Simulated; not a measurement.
# Si2BH6+ (SMILES [SiH2+]B[SiH3]): functionals against CCSD(T) at one geometry

The atoms stand at a structure displaced at random from a GFN2-xTB minimum. How far do the functionals agree with CCSD(T) there?

Method: single points in def2-TZVPP; program: unnamed code, Gaussian basis.

Correlated methods freeze the cores.

## 1. Starting geometry

9 atoms, charge 1, spin multiplicity 1.

Atoms are counted from 1 here; the program's logs count them from 0.

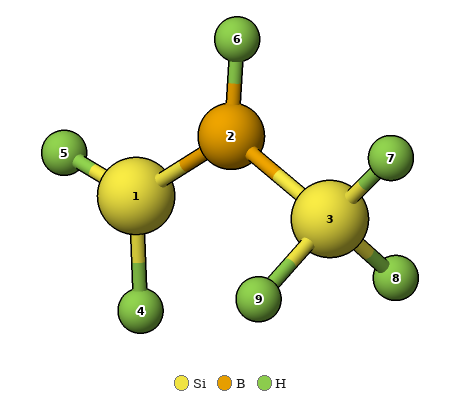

The starting geometry (silicon yellow, boron amber, hydrogen green); atoms are numbered from 1 in the order of the file.

Geometry (Å):

```xyz
9

Si   -1.22270    1.06660   -1.05150
B     0.38310    0.75240   -0.07380
Si    0.85750   -1.01400    0.88970
H    -2.17520   -0.06740   -1.45750
H    -1.71520    2.18860   -1.79410
H     1.26180    1.65030    0.10810
H     2.08450   -1.00050    1.60250
H     0.88630   -2.02070   -0.17610
H    -0.37150   -1.34820    1.90010
```

## 2. CCSD(T)/def2-TZVPP

run/in.yaml reads:

```yaml
crystal:
  periodic: [false, false, false]
  atoms:
    - {symbol: Si, position_ang: [-1.222700, 1.066600, -1.051500]}
    - {symbol: B, position_ang: [0.383100, 0.752400, -0.073800]}
    - {symbol: Si, position_ang: [0.857500, -1.014000, 0.889700]}
    - {symbol: H, position_ang: [-2.175200, -0.067400, -1.457500]}
    - {symbol: H, position_ang: [-1.715200, 2.188600, -1.794100]}
    - {symbol: H, position_ang: [1.261800, 1.650300, 0.108100]}
    - {symbol: H, position_ang: [2.084500, -1.000500, 1.602500]}
    - {symbol: H, position_ang: [0.886300, -2.020700, -0.176100]}
    - {symbol: H, position_ang: [-0.371500, -1.348200, 1.900100]}
basis:
  gaussian: {orbitals: def2-TZVPP}
total_charge: 1
correlation: {method: ccsd_t}
output: {forces: true}
```

No record of the launch command was kept for these runs.

What it wrote:

```text
Functional definition: HF
  name "HF"
  cite "Fock, Z. Phys. 61, 126 (1930) doi:10.1007/BF01340294"
  parent pbe
  exchange = exact_x
  correlation = 0
1130 factors; integrals over basis functions are off by at most 1.0e-3 eV
mean field evaluation 1: about -16479.7586 eV, gradient 1.9e1 eV
mean field evaluation 2: about -16479.9073 eV, gradient 1.9e1 eV
mean field evaluation 4: about -16481.8456 eV, gradient 2.0e0 eV
mean field evaluation 8: about -16481.8675 eV, gradient 1.2e-1 eV
mean field evaluation 16: about -16481.4871 eV, gradient 6.0e0 eV
mean field -16481.86766435 eV, -605.6974648536 hartree, gradient 1.9e-6 eV, S^2 0.000000; 0 other end points of the search recorded, 0 dependent functions left out
11 core orbitals not correlated: weight in the atoms' cores, before any rotation towards them, 1.000 or more for the frozen orbitals, at most 0.000 for the correlated occupied ones
reference -16481.86766435 eV, -605.6974648536 hartree; 8, 8 occupied and 180, 180 virtual orbitals, 1130 factors
second order -8.56969178 eV of doubles, -0.00000000 eV of singles
cycle   1  -9.73289999 eV  change    -1.2e0 eV  update   8.6e-2
cycle   2  -10.17477206 eV  change   -4.4e-1 eV  update   3.1e-2
cycle   3  -10.21209947 eV  change   -3.7e-2 eV  update   1.3e-2
cycle   4  -10.20852360 eV  change    3.6e-3 eV  update   6.2e-3
cycle   5  -10.20649154 eV  change    2.0e-3 eV  update   3.3e-3
cycle   6  -10.20669029 eV  change   -2.0e-4 eV  update   1.7e-3
cycle   7  -10.20697074 eV  change   -2.8e-4 eV  update   6.4e-4
cycle   8  -10.20710577 eV  change   -1.4e-4 eV  update   2.7e-4
cycle   9  -10.20714360 eV  change   -3.8e-5 eV  update   9.8e-5
cycle  10  -10.20710592 eV  change    3.8e-5 eV  update   5.0e-5
cycle  11  -10.20708808 eV  change    1.8e-5 eV  update   3.4e-5
cycle  12  -10.20710017 eV  change   -1.2e-5 eV  update   2.3e-5
cycle  13  -10.20710575 eV  change   -5.6e-6 eV  update   1.5e-5
cycle  14  -10.20711611 eV  change   -1.0e-5 eV  update   8.0e-6
cycle  15  -10.20711708 eV  change   -9.7e-7 eV  update   3.6e-6
cycle  16  -10.20711538 eV  change    1.7e-6 eV  update   1.9e-6
perturbative correction -0.32666001 eV, -0.0120045339 hartree
the calculation of the forces begins
working
Total energy: -16492.40143973 eV, -606.0845739590 hartree
Atom 0 at    -1.222700     1.066600    -1.051500 Å, force    -2.379174    -1.393373    -1.792138 eV/Å
Atom 1 at     0.383100     0.752400    -0.073800 Å, force     3.407420     0.363468     2.355396 eV/Å
Atom 2 at     0.857500    -1.014000     0.889700 Å, force    -2.601162    -0.178857     0.459883 eV/Å
Atom 3 at    -2.175200    -0.067400    -1.457500 Å, force     0.730196     0.576204     0.584307 eV/Å
Atom 4 at    -1.715200     2.188600    -1.794100 Å, force    -0.049155     1.020316    -0.066447 eV/Å
Atom 5 at     1.261800     1.650300     0.108100 Å, force    -1.305532    -0.865271    -0.591408 eV/Å
Atom 6 at     2.084500    -1.000500     1.602500 Å, force     0.962534     0.271198     0.500721 eV/Å
Atom 7 at     0.886300    -2.020700    -0.176100 Å, force    -0.073902    -0.245510    -0.243428 eV/Å
Atom 8 at    -0.371500    -1.348200     1.900100 Å, force     1.308774     0.451826    -1.206885 eV/Å
Dipole moment:    -0.575690     0.670584    -0.544127 e Å
```

Run time: 93 s. Hardware: 4 threads, shared host; peak memory 4.4 GiB.

## 3. PBE0-D4/def2-TZVPP

Changes to run/in.yaml since step 2:

```diff
@@ -15,3 +15,3 @@
 total_charge: 1
-correlation: {method: ccsd_t}
-output: {forces: true}
+hamiltonian: {xc: pbe0, dispersion: d4}
+output: {forces: true, orbitals: {seedname: orbitals}}
```

The log in run was not kept; the run's report gives a total energy of -16511.088089 eV.

Run time: 2.4 s. Hardware: 4 threads, shared host; peak memory 0.42 GiB.

## 4. wB97M-V/def2-TZVPP

Changes to run/in.yaml since step 3:

```diff
@@ -15,3 +15,3 @@
 total_charge: 1
-hamiltonian: {xc: pbe0, dispersion: d4}
-output: {forces: true, orbitals: {seedname: orbitals}}
+hamiltonian: {xc: {name: wB97M-V}}
+output: {forces: true}
```

The log in run was not kept; the run's report gives a total energy of -16516.742679 eV.

It took 7 s on 4 threads, shared host; peak memory 0.55 GiB.

## 5. r2SCAN-D4/def2-TZVPP

Changes to run/in.yaml since step 4:

```diff
@@ -15,3 +15,3 @@
 total_charge: 1
-hamiltonian: {xc: {name: wB97M-V}}
+hamiltonian: {xc: r2scan, dispersion: d4}
 output: {forces: true}
```

The log in run was not kept; the run's report gives a total energy of -16516.682986 eV.

It took 3 s on 4 threads, shared host; peak memory 0.24 GiB.

## 6. PBE-D4/def2-TZVPP

Changes to run/in.yaml since step 5:

```diff
@@ -15,3 +15,3 @@
 total_charge: 1
-hamiltonian: {xc: r2scan, dispersion: d4}
+hamiltonian: {xc: pbe, dispersion: d4}
 output: {forces: true}
```

What it wrote:

```text
Functional definition: PBE
  name "PBE"
  cite "Perdew, Burke & Ernzerhof, Phys. Rev. Lett. 77, 3865 (1996) doi:10.1103/PhysRevLett.77.3865"
[... 1 set-up line as earlier in the session ...]
  parameter kappa = 0.804
  parameter beta = 0.06672455060314922
  exchange = pbe_x(kappa = kappa, mu = beta*pi^2/3)
  correlation = pbe_c(beta = beta)
1099 factors; their error is unknown
mean field evaluation 1: about -16505.0052 eV, gradient 3.3e1 eV
mean field evaluation 2: about -16483.3815 eV, gradient 6.5e1 eV
mean field evaluation 4: about -16508.9480 eV, gradient 7.8e0 eV
mean field evaluation 8: about -16509.1680 eV, gradient 6.2e-2 eV
mean field evaluation 16: about -16509.1300 eV, gradient 2.9e-4 eV
mean field -16509.13002085 eV, -606.6993379761 hartree, gradient 1.2e-5 eV, S^2 0.000000; 1 other end points of the search recorded, 0 dependent functions left out
the calculation of the forces begins
reference -16509.13007220 eV, -606.6993398631 hartree; 19, 19 occupied and 180, 180 virtual orbitals, 1099 factors
Total energy: -16509.27749961 eV, -606.7047577206 hartree
Atom 0 at    -1.222700     1.066600    -1.051500 Å, force    -1.759433    -1.480574    -1.282429 eV/Å
Atom 1 at     0.383100     0.752400    -0.073800 Å, force     2.987493     0.085161     2.179539 eV/Å
Atom 2 at     0.857500    -1.014000     0.889700 Å, force    -2.419491     0.613880     0.262787 eV/Å
Atom 3 at    -2.175200    -0.067400    -1.457500 Å, force     0.516219     0.353591     0.438942 eV/Å
Atom 4 at    -1.715200     2.188600    -1.794100 Å, force    -0.206758     1.244580    -0.250933 eV/Å
Atom 5 at     1.261800     1.650300     0.108100 Å, force    -1.108074    -0.769230    -0.523975 eV/Å
Atom 6 at     2.084500    -1.000500     1.602500 Å, force     1.160811     0.198405     0.643932 eV/Å
Atom 7 at     0.886300    -2.020700    -0.176100 Å, force    -0.157825    -0.528234    -0.470010 eV/Å
Atom 8 at    -0.371500    -1.348200     1.900100 Å, force     0.987058     0.282421    -0.997854 eV/Å
Dipole moment:    -0.492528     0.499397    -0.426579 e Å
```

It took 1.6 s on 4 threads, shared host; peak memory 0.22 GiB.

## 7. wB97X-V/def2-TZVPP

Changes to run/in.yaml since step 6:

```diff
@@ -15,3 +15,3 @@
 total_charge: 1
-hamiltonian: {xc: pbe, dispersion: d4}
+hamiltonian: {xc: {name: wB97X-V}}
 output: {forces: true}
```

The log in run was not kept; the run's report gives a total energy of -16516.194190 eV.

It took 6 s on 4 threads, shared host; peak memory 0.53 GiB.

## 8. SPW92/def2-TZVPP

Changes to run/in.yaml since step 7:

```diff
@@ -15,3 +15,3 @@
 total_charge: 1
-hamiltonian: {xc: {name: wB97X-V}}
+hamiltonian: {xc: lda}
 output: {forces: true}
```

The log in run was not kept; the run's report gives a total energy of -16446.094896 eV.

It took 1.2 s on 4 threads, shared host; peak memory 0.23 GiB.

## 9. Comparison

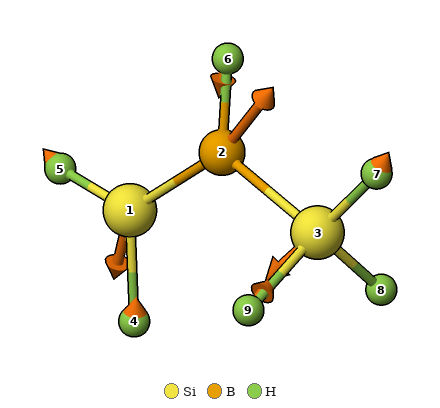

Forces at CCSD(T); the longest arrow is 4.16 eV/Å.

```tsv
method	RMS force component (eV/Å)	RMS error against CCSD(T) (eV/Å)	angle to CCSD(T) forces (°)
CCSD(T)	1.290	reference	reference
PBE0-D4	1.227	0.136	5.5
wB97M-V	1.270	0.064	2.7
r2SCAN-D4	1.199	0.174	6.8
PBE-D4	1.149	0.291	12.0
wB97X-V	1.289	0.038	1.7
SPW92	1.105	0.414	17.9
```

Energy less the free neutral atoms in their ground states at the same level (atoms from separate runs):

Differences are taken before rounding.

```tsv
method	rung	energy less atoms (kJ/mol)	from CCSD(T) (kJ/mol)
SPW92	LDA	-1982.8	-322.4
PBE-D4	GGA	-1709.7	-49.3
r2SCAN-D4	meta-GGA	-1727.7	-67.4
PBE0-D4	hybrid	-1700.9	-40.5
wB97X-V	range-separated hybrid	-1752.0	-91.6
wB97M-V	range-separated hybrid	-1732.3	-71.9
Hartree-Fock	wavefunction	-1219.8	+440.6
MP2	wavefunction	-1638.2	+22.2
CCSD	wavefunction	-1645.4	+15.0
CCSD(T)	wavefunction	-1660.4	0
```

Cost and force error (times from a shared host):

```tsv
method	time	RMS force error (eV/Å)
CCSD(T)	93 s	0
PBE0-D4	2.4 s	0.136
wB97M-V	7 s	0.064
r2SCAN-D4	3 s	0.174
PBE-D4	1.6 s	0.291
wB97X-V	6 s	0.038
SPW92	1.2 s	0.414
```

## 10. Summary of results

| quantity | value |
| --- | --- |
| energy less free atoms, CCSD(T)/def2-TZVPP | -1660.4 kJ/mol |
| RMS force component | 1.105 to 1.290 eV/Å over the methods |
| RMS force error | PBE0-D4 0.136, wB97M-V 0.064, r2SCAN-D4 0.174, PBE-D4 0.291, wB97X-V 0.038, SPW92 0.414 eV/Å |
| HOMO and LUMO, PBE0-D4 | -13.15 and -10.37 eV |
| T1 diagnostic | 0.016 |

What this shows: Against CCSD(T) the functionals' energies less atoms differ by -322.4 to -40.5 kJ/mol, PBE-D4 by -49.3 kJ/mol. A larger basis would deepen the CCSD(T) value, while the functionals are nearly converged already, so the order here is not reliable. On forces the order runs from wB97X-V to SPW92. Frozen-core CCSD(T) forces in triple zeta carry basis errors of their own, and this is one geometry, so small gaps rank nothing.
